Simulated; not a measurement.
**AsBr (triplet): wB97M-V, B2PLYP over vertical spin and charge gaps, def2-QZVPP**

How well do these functionals follow the top wave-function level for AsBr (triplet) over vertical spin and charge gaps?

The runs use an electronic-structure code, Gaussian basis; def2-QZVPP, all electrons in the functionals, frozen cores in the correlation of double hybrids and RPA.

Plan: wB97M-V, B2PLYP, at charge 0, triplet; charge 0, singlet; charge 0, quintet; charge 1, doublet; charge 1, quartet.

10 further runs of the same task are left out: 10 set aside as unsound or not needed.

### 1 The geometry

The geometry is a PBE0/def2-TZVP stationary point (not a proven minimum). No spin-orbit coupling is included. The filled d shell of As, Br may be among the frozen orbitals whatever the setting's name suggests; the logs give the count.

2 atoms, charge 0, spin multiplicity 3.

Atoms are counted from 1 here; the program's logs count them from 0.

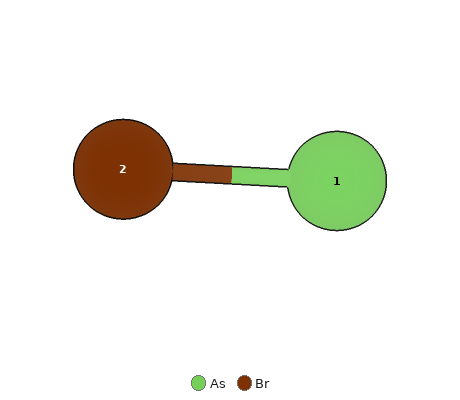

The structure; arsenic green, bromine brown; atoms are numbered from 1 in the order of the file.

No dispersion term is added; wB97M-V holds VV10 nonlocal correlation.

The geometry shown and the zero of energy belong to the point charge 0, triplet. The yardstick, RCCSD(T), and other wave-function levels (R restricted, U unrestricted, valence and pair active spaces) come from earlier runs.

### 2 wB97M-V, charge 0, triplet

Contents of in.yaml:

```yaml
crystal:
  periodic: [false, false, false]
  atoms:
    - {symbol: As, position_ang: [0.000000, 0.000000, 0.000000]}
    - {symbol: Br, position_ang: [0.000000, 0.000000, 2.296500]}
basis:
  gaussian: {orbitals: "def2-QZVPP.json"}
magnetization: {spin_polarized: true, initial_magnetization: 2}
hamiltonian: {xc: {name: wB97M-V}}
output: {orbitals: {seedname: orbitals}}
```

Started as:

```
$ dft run in.yaml --threads 1 --pin off --events-out ev --progress --plain --max-ram 2393MiB
```

The log of the run:

```text
Functional definition: wB97M-V
  name "wB97M-V"
  cite "Mardirossian & Head-Gordon, J. Chem. Phys. 144, 214110 (2016) doi:10.1063/1.4952647"
  cite "Becke, J. Chem. Phys. 107, 8554 (1997) doi:10.1063/1.475007"
  cite "Vydrov & Van Voorhis, J. Chem. Phys. 133, 244103 (2010) doi:10.1063/1.3521275"
  # Of w^i u^j: cxij and so on, Table III.
  parameter omega = 0.3/bohr
  parameter cx = 0.15
  parameter cx01 = 1.007
  parameter cx10 = 0.259
  parameter css00 = 0.443
  parameter css04 = -1.437
  parameter css10 = -4.535
  parameter css20 = -3.390
  parameter css43 = 4.278
  parameter cos00 = 1.000
  parameter cos10 = 1.358
  parameter cos20 = 2.924
  parameter cos21 = -8.812
  parameter cos60 = -1.390
  parameter cos61 = 9.142
  parameter b = 6.0
  parameter c = 0.01
  gx(w, u) = 1 - cx + cx01*u + cx10*w
  gss(w, u) = css00 + css04*u^4 + css10*w + css20*w^2 + css43*w^4*u^3
  gos(w, u) = cos00 + cos10*w + (cos20 + cos21*u)*w^2 + (cos60 + cos61*u)*w^6
  exchange = spin_sum(e_x_unif_sr(omega)*gx(b97_w, b97_u_x)) + cx*exact_x_sr(omega) + exact_x_lr(omega)
  correlation = spin_sum(e_c_pw_mod_same_spin*gss(b97_w, b97_u_same))
      + integral(e_c_pw_mod_opposite_spin*gos(b97_w_opposite, b97_u_opposite)) + vv10(b, c)
1039 factors; their error is unknown
129 factors; integrals over basis functions are off by at most 9.2e-5 eV
mean field evaluation 1: about -130882.3452 eV, gradient 8.0e0 eV
mean field evaluation 2: about -130882.5297 eV, gradient 6.5e0 eV
mean field evaluation 4: about -130882.6326 eV, gradient 6.6e-1 eV
mean field evaluation 8: about -130882.8266 eV, gradient 4.9e-2 eV
mean field evaluation 16: about -130882.8266 eV, gradient 2.9e-4 eV
mean field -130882.82663755 eV, -4809.8551633636 hartree, gradient 7.2e-6 eV, S^2 2.005354; 0 other end points of the search recorded, 0 dependent functions left out
reference -130882.82666985 eV, -4809.8551645509 hartree; 35, 33 occupied and 143, 145 virtual orbitals, 1039 factors
Total energy: -130882.82666985 eV, -4809.8551645509 hartree
```

It took 31 s on 1 thread of Arm Neoverse V2, shared host; peak memory 0.65 GiB.

From the report: ⟨S²⟩ of the determinant 2.005 (pure triplet: 2.00).

### 3 wB97M-V, charge 0, singlet

in.yaml: that of step 2 with these lines changed.

```diff
@@ -7,3 +7,3 @@
   gaussian: {orbitals: "def2-QZVPP.json"}
-magnetization: {spin_polarized: true, initial_magnetization: 2}
+magnetization: {spin_polarized: true, initial_magnetization: 0}
 hamiltonian: {xc: {name: wB97M-V}}
```

The command is unchanged.

The log of the run:

```text
Functional definition: wB97M-V
  name "wB97M-V"
  cite "Mardirossian & Head-Gordon, J. Chem. Phys. 144, 214110 (2016) doi:10.1063/1.4952647"
  cite "Becke, J. Chem. Phys. 107, 8554 (1997) doi:10.1063/1.475007"
  cite "Vydrov & Van Voorhis, J. Chem. Phys. 133, 244103 (2010) doi:10.1063/1.3521275"
  # Of w^i u^j: cxij and so on, Table III.
  parameter omega = 0.3/bohr
  parameter cx = 0.15
  parameter cx01 = 1.007
  parameter cx10 = 0.259
  parameter css00 = 0.443
  parameter css04 = -1.437
  parameter css10 = -4.535
  parameter css20 = -3.390
  parameter css43 = 4.278
  parameter cos00 = 1.000
  parameter cos10 = 1.358
  parameter cos20 = 2.924
  parameter cos21 = -8.812
  parameter cos60 = -1.390
  parameter cos61 = 9.142
  parameter b = 6.0
  parameter c = 0.01
  gx(w, u) = 1 - cx + cx01*u + cx10*w
  gss(w, u) = css00 + css04*u^4 + css10*w + css20*w^2 + css43*w^4*u^3
  gos(w, u) = cos00 + cos10*w + (cos20 + cos21*u)*w^2 + (cos60 + cos61*u)*w^6
  exchange = spin_sum(e_x_unif_sr(omega)*gx(b97_w, b97_u_x)) + cx*exact_x_sr(omega) + exact_x_lr(omega)
  correlation = spin_sum(e_c_pw_mod_same_spin*gss(b97_w, b97_u_same))
      + integral(e_c_pw_mod_opposite_spin*gos(b97_w_opposite, b97_u_opposite)) + vv10(b, c)
1039 factors; their error is unknown
129 factors; integrals over basis functions are off by at most 9.2e-5 eV
mean field evaluation 1: about -130881.2753 eV, gradient 8.9e0 eV
mean field evaluation 2: about -130881.4273 eV, gradient 7.3e0 eV
mean field evaluation 4: about -130881.5433 eV, gradient 4.4e-1 eV
mean field evaluation 8: about -130881.7311 eV, gradient 1.8e-2 eV
mean field evaluation 16: about -130881.7311 eV, gradient 2.8e-5 eV
mean field evaluation 32: about -130882.2533 eV, gradient 5.4e0 eV
mean field -130882.52041757 eV, -4809.8439099870 hartree, gradient 7.2e-5 eV, S^2 1.006382; 4 other end points of the search recorded, 0 dependent functions left out
reference -130882.52044995 eV, -4809.8439111769 hartree; 34, 34 occupied and 144, 144 virtual orbitals, 1039 factors
Total energy: -130882.52044995 eV, -4809.8439111769 hartree
```

Run time: 66 s. Hardware: 1 thread of Arm Neoverse V2, shared host; peak memory 0.72 GiB.

From the report: ⟨S²⟩ of the determinant 1.006 (pure singlet: 0.00). The determinant is far from a pure spin state, so its energy mixes those of several spin states (harmless only where they are near-degenerate, as at dissociation).

From charge 0, triplet: +0.306 eV.

### 4 wB97M-V, charge 0, quintet

in.yaml: that of step 3 with these lines changed.

```diff
@@ -7,3 +7,3 @@
   gaussian: {orbitals: "def2-QZVPP.json"}
-magnetization: {spin_polarized: true, initial_magnetization: 0}
+magnetization: {spin_polarized: true, initial_magnetization: 4}
 hamiltonian: {xc: {name: wB97M-V}}
```

Same command.

The log of the run:

```text
Functional definition: wB97M-V
  name "wB97M-V"
  cite "Mardirossian & Head-Gordon, J. Chem. Phys. 144, 214110 (2016) doi:10.1063/1.4952647"
  cite "Becke, J. Chem. Phys. 107, 8554 (1997) doi:10.1063/1.475007"
  cite "Vydrov & Van Voorhis, J. Chem. Phys. 133, 244103 (2010) doi:10.1063/1.3521275"
  # Of w^i u^j: cxij and so on, Table III.
  parameter omega = 0.3/bohr
  parameter cx = 0.15
  parameter cx01 = 1.007
  parameter cx10 = 0.259
  parameter css00 = 0.443
  parameter css04 = -1.437
  parameter css10 = -4.535
  parameter css20 = -3.390
  parameter css43 = 4.278
  parameter cos00 = 1.000
  parameter cos10 = 1.358
  parameter cos20 = 2.924
  parameter cos21 = -8.812
  parameter cos60 = -1.390
  parameter cos61 = 9.142
  parameter b = 6.0
  parameter c = 0.01
  gx(w, u) = 1 - cx + cx01*u + cx10*w
  gss(w, u) = css00 + css04*u^4 + css10*w + css20*w^2 + css43*w^4*u^3
  gos(w, u) = cos00 + cos10*w + (cos20 + cos21*u)*w^2 + (cos60 + cos61*u)*w^6
  exchange = spin_sum(e_x_unif_sr(omega)*gx(b97_w, b97_u_x)) + cx*exact_x_sr(omega) + exact_x_lr(omega)
  correlation = spin_sum(e_c_pw_mod_same_spin*gss(b97_w, b97_u_same))
      + integral(e_c_pw_mod_opposite_spin*gos(b97_w_opposite, b97_u_opposite)) + vv10(b, c)
1039 factors; their error is unknown
129 factors; integrals over basis functions are off by at most 9.2e-5 eV
mean field evaluation 1: about -130876.0281 eV, gradient 1.2e1 eV
mean field evaluation 2: about -130876.7781 eV, gradient 9.5e0 eV
mean field evaluation 4: about -130877.0180 eV, gradient 6.8e-1 eV
mean field evaluation 8: about -130877.0238 eV, gradient 3.7e-2 eV
mean field evaluation 16: about -130877.2112 eV, gradient 2.9e-5 eV
mean field evaluation 32: about -130877.2906 eV, gradient 6.1e-5 eV
mean field -130877.29062335 eV, -4809.6517185941 hartree, gradient 3.5e-6 eV, S^2 6.004423; 3 other end points of the search recorded, 0 dependent functions left out
reference -130877.29065374 eV, -4809.6517197111 hartree; 36, 32 occupied and 142, 146 virtual orbitals, 1039 factors
Total energy: -130877.29065374 eV, -4809.6517197111 hartree
```

Run time: 2.6 min. Hardware: 1 thread of Arm Neoverse V2, shared host; peak memory 0.88 GiB.

From the report: ⟨S²⟩ of the determinant 6.004 (pure quintet: 6.00).

From charge 0, triplet: +5.536 eV.

### 5 wB97M-V, charge 1, doublet

in.yaml: that of step 4 with these lines changed.

```diff
@@ -7,3 +7,4 @@
   gaussian: {orbitals: "def2-QZVPP.json"}
-magnetization: {spin_polarized: true, initial_magnetization: 4}
+total_charge: 1
+magnetization: {spin_polarized: true, initial_magnetization: 1}
 hamiltonian: {xc: {name: wB97M-V}}
```

Launched as before.

The log of the run:

```text
Functional definition: wB97M-V
  name "wB97M-V"
  cite "Mardirossian & Head-Gordon, J. Chem. Phys. 144, 214110 (2016) doi:10.1063/1.4952647"
  cite "Becke, J. Chem. Phys. 107, 8554 (1997) doi:10.1063/1.475007"
  cite "Vydrov & Van Voorhis, J. Chem. Phys. 133, 244103 (2010) doi:10.1063/1.3521275"
  # Of w^i u^j: cxij and so on, Table III.
  parameter omega = 0.3/bohr
  parameter cx = 0.15
  parameter cx01 = 1.007
  parameter cx10 = 0.259
  parameter css00 = 0.443
  parameter css04 = -1.437
  parameter css10 = -4.535
  parameter css20 = -3.390
  parameter css43 = 4.278
  parameter cos00 = 1.000
  parameter cos10 = 1.358
  parameter cos20 = 2.924
  parameter cos21 = -8.812
  parameter cos60 = -1.390
  parameter cos61 = 9.142
  parameter b = 6.0
  parameter c = 0.01
  gx(w, u) = 1 - cx + cx01*u + cx10*w
  gss(w, u) = css00 + css04*u^4 + css10*w + css20*w^2 + css43*w^4*u^3
  gos(w, u) = cos00 + cos10*w + (cos20 + cos21*u)*w^2 + (cos60 + cos61*u)*w^6
  exchange = spin_sum(e_x_unif_sr(omega)*gx(b97_w, b97_u_x)) + cx*exact_x_sr(omega) + exact_x_lr(omega)
  correlation = spin_sum(e_c_pw_mod_same_spin*gss(b97_w, b97_u_same))
      + integral(e_c_pw_mod_opposite_spin*gos(b97_w_opposite, b97_u_opposite)) + vv10(b, c)
1039 factors; their error is unknown
129 factors; integrals over basis functions are off by at most 9.2e-5 eV
mean field evaluation 1: about -130871.1592 eV, gradient 2.0e1 eV
mean field evaluation 2: about -130868.8298 eV, gradient 3.3e1 eV
mean field evaluation 4: about -130873.6293 eV, gradient 1.1e0 eV
mean field evaluation 8: about -130873.8245 eV, gradient 1.8e-1 eV
mean field evaluation 16: about -130873.8251 eV, gradient 1.2e-3 eV
mean field -130873.82514736 eV, -4809.5243647007 hartree, gradient 5.6e-5 eV, S^2 0.756030; 0 other end points of the search recorded, 0 dependent functions left out
reference -130873.82518478 eV, -4809.5243660758 hartree; 34, 33 occupied and 144, 145 virtual orbitals, 1039 factors
Total energy: -130873.82518478 eV, -4809.5243660758 hartree
```

Wall time 31 s (1 thread of Arm Neoverse V2, shared host); peak memory 0.64 GiB.

From the report: ⟨S²⟩ of the determinant 0.756 (pure doublet: 0.75).

From charge 0, triplet: +9.001 eV.

### 6 wB97M-V, charge 1, quartet

in.yaml: that of step 5 with these lines changed.

```diff
@@ -8,3 +8,3 @@
 total_charge: 1
-magnetization: {spin_polarized: true, initial_magnetization: 1}
+magnetization: {spin_polarized: true, initial_magnetization: 3}
 hamiltonian: {xc: {name: wB97M-V}}
```

The command is unchanged.

The log of the run:

```text
Functional definition: wB97M-V
  name "wB97M-V"
  cite "Mardirossian & Head-Gordon, J. Chem. Phys. 144, 214110 (2016) doi:10.1063/1.4952647"
  cite "Becke, J. Chem. Phys. 107, 8554 (1997) doi:10.1063/1.475007"
  cite "Vydrov & Van Voorhis, J. Chem. Phys. 133, 244103 (2010) doi:10.1063/1.3521275"
  # Of w^i u^j: cxij and so on, Table III.
  parameter omega = 0.3/bohr
  parameter cx = 0.15
  parameter cx01 = 1.007
  parameter cx10 = 0.259
  parameter css00 = 0.443
  parameter css04 = -1.437
  parameter css10 = -4.535
  parameter css20 = -3.390
  parameter css43 = 4.278
  parameter cos00 = 1.000
  parameter cos10 = 1.358
  parameter cos20 = 2.924
  parameter cos21 = -8.812
  parameter cos60 = -1.390
  parameter cos61 = 9.142
  parameter b = 6.0
  parameter c = 0.01
  gx(w, u) = 1 - cx + cx01*u + cx10*w
  gss(w, u) = css00 + css04*u^4 + css10*w + css20*w^2 + css43*w^4*u^3
  gos(w, u) = cos00 + cos10*w + (cos20 + cos21*u)*w^2 + (cos60 + cos61*u)*w^6
  exchange = spin_sum(e_x_unif_sr(omega)*gx(b97_w, b97_u_x)) + cx*exact_x_sr(omega) + exact_x_lr(omega)
  correlation = spin_sum(e_c_pw_mod_same_spin*gss(b97_w, b97_u_same))
      + integral(e_c_pw_mod_opposite_spin*gos(b97_w_opposite, b97_u_opposite)) + vv10(b, c)
1039 factors; their error is unknown
129 factors; integrals over basis functions are off by at most 9.2e-5 eV
mean field evaluation 1: about -130869.7206 eV, gradient 1.4e1 eV
mean field evaluation 2: about -130870.1971 eV, gradient 1.4e1 eV
mean field evaluation 4: about -130870.7050 eV, gradient 7.6e-1 eV
mean field evaluation 8: about -130870.7128 eV, gradient 4.7e-2 eV
mean field evaluation 16: about -130870.9003 eV, gradient 1.5e-4 eV
mean field evaluation 32: about -130871.5202 eV, gradient 1.2e-4 eV
mean field -130871.52021514 eV, -4809.4396600039 hartree, gradient 1.9e-5 eV, S^2 3.756032; 4 other end points of the search recorded, 0 dependent functions left out
reference -130871.52025190 eV, -4809.4396613548 hartree; 35, 32 occupied and 143, 146 virtual orbitals, 1039 factors
Total energy: -130871.52025190 eV, -4809.4396613548 hartree
```

Run time: 2.3 min. Hardware: 1 thread of Arm Neoverse V2, shared host; peak memory 0.85 GiB.

From the report: ⟨S²⟩ of the determinant 3.756 (pure quartet: 3.75).

From charge 0, triplet: +11.306 eV.

[end of part 1 of 2]
